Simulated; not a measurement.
**Lattice dynamics of TlCl (Pm-3m)**

Aim: the vibrations of TlCl (Pm-3m), their spectra, and whether the structure is stable.

Method: DFT PBE, scalar-relativistic, plane waves, PAW.

The database entry behind the starting cell differs from later determinations by our own check (0.1 to 0.3 % short, probably kX units), so it need not match the best structure at ambient conditions.

### 1. The structure

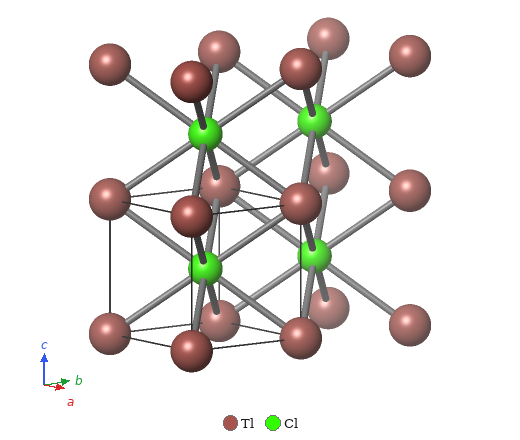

Start, viewed from a free direction; thallium brown, chlorine green. 1×2×2 cells are drawn. Some periodic images of atoms are drawn too.

### 2. Relaxation

The cell and atoms are relaxed, since residual forces and stress would shift the frequencies.

input.yaml

```yaml
crystal:
  lattice:
    - [3.834, 0.0, 0.0]
    - [0.0, 3.834, 0.0]
    - [0.0, 0.0, 3.834]
  atoms:
    - { symbol: Tl, position: [0.0, 0.0, 0.0] }
    - { symbol: Cl, position: [0.5, 0.5, 0.5] }
kpoints:
  mp_grid: { grid: [6, 6, 6] }
hamiltonian:
  xc: pbe
scf:
  occupations: { method: gaussian, width: 0.02 }
output:
  forces: true
  stress: true
  eigenvalues: true
  write_density: true
  write_potential: true
  elf: true
  volumetric_format: npy
relax:
  adjacent_minimum: "off"
  f_tol: 0.005
  max_steps: 80
  cell: { stress_tol: 0.05 }
```

Started as:

```bash
> dft run input.yaml --threads 4 --pin off --max-ram 7168MiB --backend cpu --events-out ev --progress --plain --runs-dir out
```

Numbers of over 12 decimals in the logs are rounded to 6 here.

Log:

```text
Engine: dft, aarch64-unknown-linux-gnu
Pseudopotentials: kind: paw
Pseudopotential: Tl, paw, valence charge 13, recommended cutoff 420 eV (normal), Tl.paw
Pseudopotential: Cl, paw, valence charge 7, recommended cutoff 420 eV (normal), Cl.paw
Functional definition: PBE
  parameter kappa = 0.804
  parameter beta = 0.066725
  exchange = pbe_x(kappa = kappa, mu = beta*pi^2/3)
  correlation = pbe_c(beta = beta)
Crystal: 2 atoms, lattice volume = 56.358 Å³
Basis set: ecut = 420 eV, 1141 PW (Γ), exchange–correlation on 54×54×54 points (8 copies of the dense FFT grid, shifted against one another)
Bands: 14, of which v1, the nominal top of the filled ones, is band 10 counted from 1 (9 counted from 0)
Symmetry: 48 space group operations
Space group: Pm-3m (ITA 221), of the structure as read, at distance tolerance 3.8e-5 Å
k-points: 20 of 216
Non-local potential: Tl, projectors of the file, l = 0: 2, l = 1: 2, l = 2: 2, l = 3: 1
Non-local potential: Cl, projectors of the file, l = 0: 2, l = 1: 2, l = 2: 2
PAW form: soft (Blöchl's): semilocal exchange-correlation on the pseudo side does not see the compensation charge
PAW one-centre angular grid: Tl, 590 points (default); XC on 64 Gauss nodes
PAW one-centre angular grid: Cl, 110 points (default); XC on 64 Gauss nodes
Initial density: superposition of atomic densities (neutral atoms: chi_scale 0, normalization atom), corrected by the library's trained network
Initial wavefunctions: pseudopotential atomic-orbital guess
Functional: x = pbe(κ = 0.804, μ = 0.219515), c = pbe(β = 0.066725)
SCF iter   1: F=—  HF=-12525.599094 eV  |F-HF|=—  |Δ(HF+E_count)|=         —  Δρ=4.58e-4  dr2=9.89e-5  ethr=1.77e-3  ⟨swp⟩=6.5  Hψ=1597  notcnv=0
preconditioner: auto → none  [insulator: Δε(μ)=2.064 eV  Ē_g=13.440 eV  σ=0.020 eV  W_gap=1.00  n_scr=6 (ndim 8)  ℏωp=22.1 eV  f_vac=0.000  D(μ)=0.00/eV (n_scr^D=0)  ε∞_Penn≈3.7]
SCF iter   2: F=—  HF=-12525.598514 eV  |F-HF|=—  |Δ(HF+E_count)|=   5.80e-4  Δρ=9.33e-4  dr2=9.28e-4  ethr=4.94e-7  ⟨swp⟩=3.0  Hψ=751  notcnv=0
SCF iter   3: F=—  HF=-12525.598352 eV  |F-HF|=—  |Δ(HF+E_count)|=   1.62e-4  Δρ=6.04e-4  dr2=3.90e-4  ethr=4.94e-7  ⟨swp⟩=2.0  Hψ=480  notcnv=0
SCF iter   4: F=—  HF=-12525.598265 eV  |F-HF|=—  |Δ(HF+E_count)|=   8.69e-5  Δρ=2.62e-4  dr2=7.05e-5  ethr=4.94e-7  ⟨swp⟩=2.0  Hψ=480  notcnv=0
SCF iter   5: F=—  HF=-12525.598257 eV  |F-HF|=—  |Δ(HF+E_count)|=   7.66e-6  Δρ=1.70e-4  dr2=1.91e-5  ethr=3.53e-7  ⟨swp⟩=2.0  Hψ=480  notcnv=0
SCF iter   6: F=—  HF=-12525.598281 eV  |F-HF|=—  |Δ(HF+E_count)|=   2.37e-5  Δρ=2.83e-4  dr2=8.00e-5  ethr=9.55e-8  ⟨swp⟩=2.0  Hψ=480  notcnv=0  recentre
SCF iter   7: F=—  HF=-12525.598260 eV  |F-HF|=—  |Δ(HF+E_count)|=   2.13e-5  Δρ=1.11e-4  dr2=1.23e-5  ethr=9.55e-8  ⟨swp⟩=2.0  Hψ=480  notcnv=0
SCF iter   8: F=—  HF=-12525.598257 eV  |F-HF|=—  |Δ(HF+E_count)|=   3.30e-6  Δρ=4.00e-5  dr2=1.66e-6  ethr=6.13e-8  ⟨swp⟩=1.9  Hψ=350  notcnv=0
SCF iter   9: F=—  HF=-12525.598256 eV  |F-HF|=—  |Δ(HF+E_count)|=   4.73e-7  Δρ=1.10e-5  dr2=1.22e-7  ethr=8.30e-9  ⟨swp⟩=2.0  Hψ=330  notcnv=0
SCF iter  10: F=-12525.598256 eV  HF=-12525.598256 eV  |F-HF|=9.09e-12  |Δ(HF+E_count)|=   3.38e-8  Δρ=1.60e-7  dr2=8.35e-12  ethr=5.00e-10  ⟨swp⟩=8.1  Hψ=1487  notcnv=0
SCF 1 converged in 10 iterations: F = -12525.598256 eV  dr2 = 8.35e-12
  greatest PAW one-centre occupation: 0.967 electrons in one spin orbital (limit 2), on the Tl atom at site 0 (counted from 0), in its partial waves of l = 2
relax step   1: F+E_penalty+E_count = -12525.59825601 eV  Δ(F+E_penalty+E_count) = +0.000e0 eV  max|allowed force component| = 7.248e-30 eV/Å  Δτ_max = 0.0000 Å  P = +1.293 GPa  Ω = 56.358 Å³  (10 SCF iters, accepted)
Crystal: 2 atoms, lattice volume = 58.108 Å³
Initial density: handed on by an earlier stage of this run
Initial wavefunctions: those handed on with the density
iter 1 solved again at ethr=1.07e-5 eV; its pass at ethr=3.10e-3 eV (dr2=2.14e-3 eV) is discarded
SCF iter   1: F=—  HF=-12525.608336 eV  |F-HF|=—  |Δ(HF+E_count)|=         —  Δρ=1.11e-3  dr2=2.03e-3  ethr=1.07e-5  ⟨swp⟩=1.4  Hψ=1808  notcnv=0
preconditioner: auto → none  [insulator: Δε(μ)=2.179 eV  Ē_g=13.342 eV  σ=0.020 eV  W_gap=1.00  n_scr=6 (ndim 8)  ℏωp=21.8 eV  f_vac=0.000  D(μ)=0.00/eV (n_scr^D=0)  ε∞_Penn≈3.7]
SCF iter   2: F=—  HF=-12525.607662 eV  |F-HF|=—  |Δ(HF+E_count)|=   6.73e-4  Δρ=7.10e-4  dr2=2.97e-4  ethr=1.01e-5  ⟨swp⟩=3.0  Hψ=560  notcnv=0
SCF iter   3: F=—  HF=-12525.607582 eV  |F-HF|=—  |Δ(HF+E_count)|=   8.07e-5  Δρ=2.21e-4  dr2=2.73e-5  ethr=1.49e-6  ⟨swp⟩=2.0  Hψ=480  notcnv=0
SCF iter   4: F=—  HF=-12525.607573 eV  |F-HF|=—  |Δ(HF+E_count)|=   8.82e-6  Δρ=2.12e-5  dr2=3.23e-7  ethr=1.36e-7  ⟨swp⟩=2.7  Hψ=468  notcnv=0
SCF iter   5: F=-12525.607573 eV  HF=-12525.607573 eV  |F-HF|=3.75e-8  |Δ(HF+E_count)|=   1.09e-7  Δρ=7.54e-6  dr2=2.24e-8  ethr=1.00e-9  ⟨swp⟩=8.4  Hψ=1900  notcnv=0
SCF 2 converged in 5 iterations: F = -12525.607573 eV  dr2 = 2.24e-8
relax step   2: F+E_penalty+E_count = -12525.60757306 eV  Δ(F+E_penalty+E_count) = -9.317e-3 eV  max|allowed force component| = 9.327e-31 eV/Å  Δτ_max = 0.0000 Å  P = +0.483 GPa  Ω = 58.108 Å³  energy of the carried Pulay correction = -2.516e-4 eV  (5 SCF iters, dr2 threshold 2.00e-7 eV, accepted)
Crystal: 2 atoms, lattice volume = 59.204 Å³
Basis set: ecut = 420 eV, 1189 PW (Γ), exchange–correlation on 54×54×54 points (8 copies of the dense FFT grid, shifted against one another)
iter 1 solved again at ethr=4.08e-6 eV; its pass at ethr=3.10e-3 eV (dr2=8.16e-4 eV) is discarded
SCF iter   1: F=—  HF=-12525.609511 eV  |F-HF|=—  |Δ(HF+E_count)|=         —  Δρ=6.84e-4  dr2=7.81e-4  ethr=4.08e-6  ⟨swp⟩=1.1  Hψ=1794  notcnv=0
preconditioner: auto → none  [insulator: Δε(μ)=2.212 eV  Ē_g=13.293 eV  σ=0.020 eV  W_gap=1.00  n_scr=6 (ndim 8)  ℏωp=21.6 eV  f_vac=0.000  D(μ)=0.00/eV (n_scr^D=0)  ε∞_Penn≈3.6]
SCF iter   2: F=—  HF=-12525.609253 eV  |F-HF|=—  |Δ(HF+E_count)|=   2.58e-4  Δρ=4.36e-4  dr2=1.17e-4  ethr=3.91e-6  ⟨swp⟩=2.9  Hψ=484  notcnv=0
SCF iter   3: F=—  HF=-12525.609207 eV  |F-HF|=—  |Δ(HF+E_count)|=   4.52e-5  Δρ=1.34e-4  dr2=1.03e-5  ethr=5.87e-7  ⟨swp⟩=2.0  Hψ=473  notcnv=0
SCF iter   4: F=-12525.609205 eV  HF=-12525.609205 eV  |F-HF|=3.73e-8  |Δ(HF+E_count)|=   2.52e-6  Δρ=1.29e-5  dr2=1.23e-7  ethr=1.00e-9  ⟨swp⟩=6.7  Hψ=1896  notcnv=0
SCF 3 converged in 4 iterations: F = -12525.609205 eV  dr2 = 1.23e-7
relax step   3: F+E_penalty+E_count = -12525.60920496 eV  Δ(F+E_penalty+E_count) = -1.632e-3 eV  max|allowed force component| = 6.081e-31 eV/Å  Δτ_max = 0.0000 Å  P = +0.046 GPa  Ω = 59.204 Å³  energy of the carried Pulay correction = -4.029e-4 eV  (4 SCF iters, dr2 threshold 2.00e-7 eV, accepted)
Initial wavefunctions: pseudopotential atomic-orbital guess (no wavefunctions were taken with the density)
iter 1 solved again at ethr=5.03e-6 eV; its pass at ethr=3.10e-3 eV (dr2=1.01e-3 eV) is discarded
SCF iter   1: F=—  HF=-12525.609610 eV  |F-HF|=—  |Δ(HF+E_count)|=         —  Δρ=7.24e-5  dr2=6.88e-7  ethr=5.03e-6  ⟨swp⟩=2.4  Hψ=2247  notcnv=0
eigensolver tolerance schedule: the retry pair's looser diagonalisation over-reported the residual by 1462.13 of it (diagonalisation noise at an unbounded share of the residual, at the tolerance the schedule requests for it); recorded, not acted on — ethr = c·dr2/N_el stays at c = 1.0e-1
preconditioner: auto → none  [insulator: Δε(μ)=2.193 eV  Ē_g=13.297 eV  σ=0.020 eV  W_gap=1.00  n_scr=6 (ndim 8)  ℏωp=21.6 eV  f_vac=0.000  D(μ)=0.00/eV (n_scr^D=0)  ε∞_Penn≈3.6]
SCF iter   2: F=—  HF=-12525.609604 eV  |F-HF|=—  |Δ(HF+E_count)|=   5.90e-6  Δρ=3.57e-5  dr2=1.92e-7  ethr=3.44e-9  ⟨swp⟩=2.1  Hψ=477  notcnv=0
SCF iter   3: F=—  HF=-12525.609605 eV  |F-HF|=—  |Δ(HF+E_count)|=   9.31e-7  Δρ=1.52e-5  dr2=3.64e-8  ethr=9.62e-10  ⟨swp⟩=2.0  Hψ=480  notcnv=0
SCF iter   4: F=—  HF=-12525.609605 eV  |F-HF|=—  |Δ(HF+E_count)|=   2.04e-7  Δρ=4.48e-6  dr2=2.57e-9  ethr=1.82e-10  ⟨swp⟩=2.0  Hψ=357  notcnv=0
SCF iter   5: F=—  HF=-12525.609605 eV  |F-HF|=—  |Δ(HF+E_count)|=   2.07e-8  Δρ=3.42e-7  dr2=5.44e-11  ethr=1.29e-11  ⟨swp⟩=3.0  Hψ=474  notcnv=0
SCF iter   6: F=-12525.609605 eV  HF=-12525.609605 eV  |F-HF|=1.82e-12  |Δ(HF+E_count)|=  6.18e-11  Δρ=3.05e-8  dr2=4.55e-13  ethr=1.00e-12  ⟨swp⟩=5.8  Hψ=1167  notcnv=0
SCF 4 converged in 6 iterations: F = -12525.609605 eV  dr2 = 4.55e-13
relax step   4: F+E_penalty+E_count = -12525.60960526 eV  Δ(F+E_penalty+E_count) = -4.003e-4 eV  max|allowed force component| = 5.013e-31 eV/Å  Δτ_max = 0.0000 Å  P = +0.045 GPa  Ω = 59.204 Å³  stress off target by 4.47e-2 GPa  SCF on the basis re-selected at this cell (its energy is not comparable with the rows above)  (6 SCF iters)
basis re-selected at this cell: Δ(F+E_penalty+E_count) = -4.003e-4 eV, ΔP = -0.001 GPa vs the last step (what re-selecting the basis moved, of the pressure what is left beyond the Pulay correction that the steps carried, after the strain that the cell walked since its last selection, with what the two solves' SCF thresholds leave and, on support functions, any second-order correction that the steps lacked; it is no m [...]
SCF converged after 6 iterations
Free energy (F): -12525.609605 eV
Harris-Foulkes:  -12525.609605 eV  (|F-HF|=1.82e-12)
Internal energy: -12525.609605 eV  (E = F + TS)
E sigma→0 (E₀):  -12525.609605 eV
Fermi energy:    5.654945 eV
--- Per-component energies (eV) ---
  E_band       = -49.011828
  E_kinetic    = 491.725896
  E_local      = -1227.356647  (includes V_loc(G=0)·N_el)
  E_nonlocal   = 346.371858
  E_hartree    = 434.969708
  E_xc         = -338.129264
  E_vxc        = -264.011933  (∫ρ·V_xc dr)
  E_paw        = -10820.960244  (= ΣΔE_a)
  E_vpaw       = -265.680561  (= ΣTr[D̂ρ^β])
  E_aug_tail   = 0.000124  (compensation charges beyond the density's cutoff)
  E_ewald      = -1412.231036
  E_smearing   = -0.000000  (= −TS)
  E_closure    = -0.000000  (closes the sum)
  Σ components = -12525.609605   (vs F -12525.609605, Δ=0.00e0)
--- Forces (eV/Å), atoms counted from 1 ---
  atom   1  Tl    -0.00000000    -0.00000000     0.00000000
  atom   2  Cl    -0.00000000    -0.00000000     0.00000000
  max |Σ_I F_I| component: 1.20e-30 eV/Å
--- Stress (GPa, compression-positive) ---
        0.044747      -0.000000       0.000000
       -0.000000       0.044747       0.000000
        0.000000       0.000000       0.044747
  P = ⅓ Tr σ = 0.0447 GPa (0.447 kbar)
--- Band table (eV; the first three rows and the last of 20) ---
  k-point 0: bands = [... 6 lower, 0.1198, 3.2493, 3.2493, 3.2493, 12.1918, 12.1918, 12.1918, 12.4704]
  k-point 1: bands = [... 6 lower, -0.0670, 3.3408, 3.3408, 3.4323, 10.1396, 11.9193, 11.9193, 12.6422]
  k-point 2: bands = [... 6 lower, -0.4261, 3.5339, 3.5339, 4.0028, 7.9169, 11.3703, 11.3703, 13.1023]
  k-point 19: bands = [... 6 lower, 2.3519, 2.7773, 2.7773, 2.7773, 7.2696, 7.2696, 7.2696, 17.1321]
--- Relaxed structure (3 steps of the walk, 3 accepted, 1 SCFs on fresh bases) ---
  F+E_penalty+E_count = -12525.60960526 eV   max|allowed force component| = 5.013e-31 eV/Å   (the final SCF, on the basis selected at the relaxed cell)
  cell:  # Å, volume = 59.2041 Å³
    - [3.897481, 0, 0]
    - [0, 3.897481, 0.0]
    - [0, 0.0, 3.897481]
  atoms:
    - { symbol: Tl, position: [0, 0, 0] }
    - { symbol: Cl, position: [0.5, 0.5, 0.5] }
```

It took 1.7 s on 4 threads of Arm Neoverse V1, shared host; peak memory 0.33 GiB.

Relaxation path:

```
step  energy less that of the first step (eV)  largest force component (eV/Å)  pressure (GPa)  volume (Å³)
   1                                   0.0000                          0.0000            1.29        56.36
   2                                  -0.0093                          0.0000            0.48        58.11
   3                                  -0.0109                          0.0000            0.05        59.20
  4*                                  -0.0113                          0.0000            0.04        59.20
```

Relaxation steps marked * repeat the geometry before them on a plane-wave basis chosen anew for their cell, so energy and pressure can jump there.

The run keeps the 48 symmetry operations that it works with, so distortions that break them were not tested.

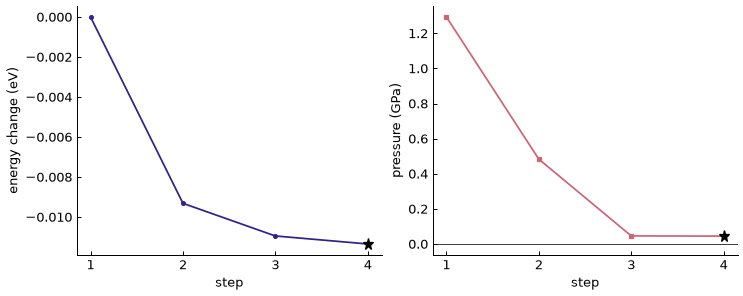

Energy and pressure along the relaxation. Stars mark steps on a basis chosen anew.

```
conventional cell, symmetrised  before  after  change
                         a (Å)   3.834  3.897  +1.7 %
                         b (Å)   3.834  3.897  +1.7 %
                         c (Å)   3.834  3.897  +1.7 %
              volume (Å³/atom)   28.18  29.60  +5.0 %
```

Final coordinates:

```xyz
2
Lattice="3.8975 0.0000 0.0000 0.0000 3.8975 0.0000 0.0000 0.0000 3.8975" Properties=species:S:1:pos:R:3 pbc="T T T"
Tl    0.0000    0.0000    0.0000
Cl    1.9487    1.9487    1.9487
```

This step gave:

```yaml
pressure: 0.04475 GPa
gap_on_the_k_mesh: 2.193 eV
volume_per_atom: 29.60 Å³
direct_gap_on_mesh: 2.193 eV
```

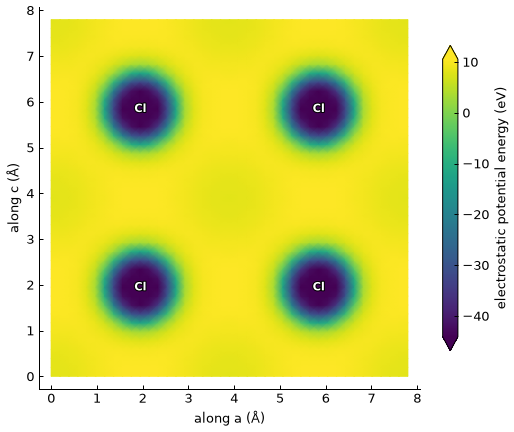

Electrostatic potential energy in the ac plane at fractional y = 0.500, with atoms of Cl within 0.2 Å of it. With pseudopotentials it is smooth inside the atoms' cores, unlike the true potential.

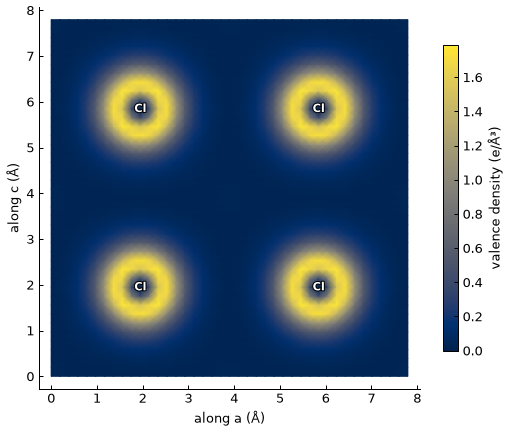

Valence density in the ac plane at fractional y = 0.500, with atoms of Cl within 0.2 Å of it. It is the smooth field of the valence electrons, not physical close to the nuclei.

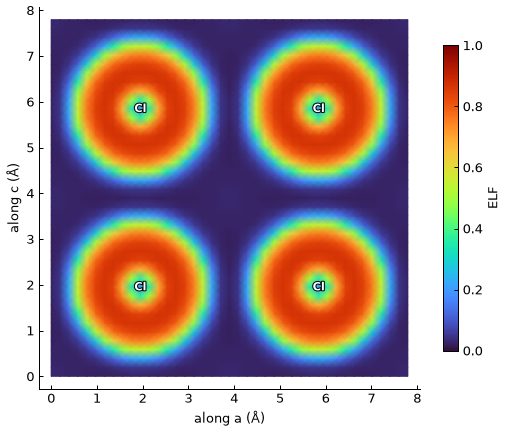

ELF in the ac plane at fractional y = 0.500, with atoms of Cl within 0.2 Å of it. It is the smooth field of the valence electrons, not physical close to the nuclei.

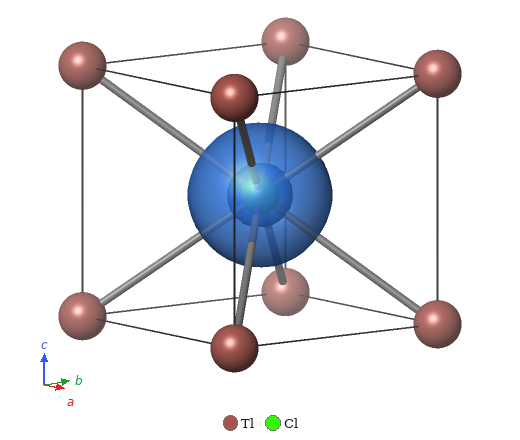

Surface of ELF = 0.79.

In this step the volume went from 28.18 to 29.60 Å³/atom.

### 3. Relaxing to small forces for the phonons

Phonons need a cell at rest on their own settings, so the relaxation is repeated with tight tolerances on forces and stress, using the mesh and the filling of the phonon run that follows.

input.yaml

```yaml
crystal:
  lattice:
    - [3.8974809113, 0.0, 0.0]
    - [0.0, 3.8974809113, 0.0]
    - [0.0, 0.0, 3.8974809113]
  atoms:
    - { symbol: Tl, position: [0.0, 0.0, 0.0] }
    - { symbol: Cl, position: [0.5, 0.5, 0.5] }
kpoints:
  mp_grid: { grid: [6, 6, 6] }
hamiltonian:
  xc: pbe
scf:
  occupations: { method: fixed }
output:
  forces: true
  stress: true
  eigenvalues: true
relax:
  adjacent_minimum: "off"
  f_tol: 0.001
  max_steps: 60
  cell: { stress_tol: 0.01 }
```

Log:

```text
[...]
Crystal: 2 atoms, lattice volume = 59.204 Å³
Basis set: ecut = 420 eV, 1189 PW (Γ), exchange–correlation on 54×54×54 points (8 copies of the dense FFT grid, shifted against one another)
Bands: 14, of which v1, the nominal top of the filled ones, is band 10 counted from 1 (9 counted from 0)
Symmetry: 48 space group operations
[...]
k-points: 20 of 216
[...]
k-point 19: bands = [... 6 lower, 2.3236, 2.7610, 2.7610, 2.7610, 7.2506, 7.2506, 7.2506, 17.0959]
--- Relaxed structure (3 steps of the walk, 3 accepted, 1 SCFs on fresh bases) ---
[...]
cell:  # Å, volume = 59.3226 Å³
    - [3.900080, 0, 0]
    - [0, 3.900080, 0.0]
    - [0, 0.0, 3.900080]
  atoms:
    - { symbol: Tl, position: [0, 0, 0] }
    - { symbol: Cl, position: [0.500000, 0.500000, 0.500000] }
[key lines of the parts left out:]
SCF converged after 8 iterations
Free energy (F): -12525.609629 eV
Fermi energy:    4.532437 eV
P = ⅓ Tr σ = 0.0003 GPa (0.003 kbar)
```

Run time: 1.6 s. Hardware: 4 threads; peak memory 0.32 GiB.

Little changed from the start: no atom moved by 0.005 Å and no cell edge by 0.1 %.

Numbers from this step:

```yaml
pressure: 3.16e-4 GPa
gap_on_the_k_mesh: 2.198 eV
volume_per_atom: 29.66 Å³
direct_gap_on_mesh: 2.198 eV
```

The forces vanish by symmetry and the pressure is 0.000 GPa, within the tolerances set. The cell now holds 29.66 Å³/atom.

(Part 1 of 2 ends here.)

[Logs are printed without paths, hosts, clocks, repeated set-up lines and the standing remarks that a program may print on its own settings, such as how far it seeks lower states.]

[Hosts, paths, dates, database ids (printed as entryN), source tags and the programs' standing remarks are cut or masked in the printed files.]
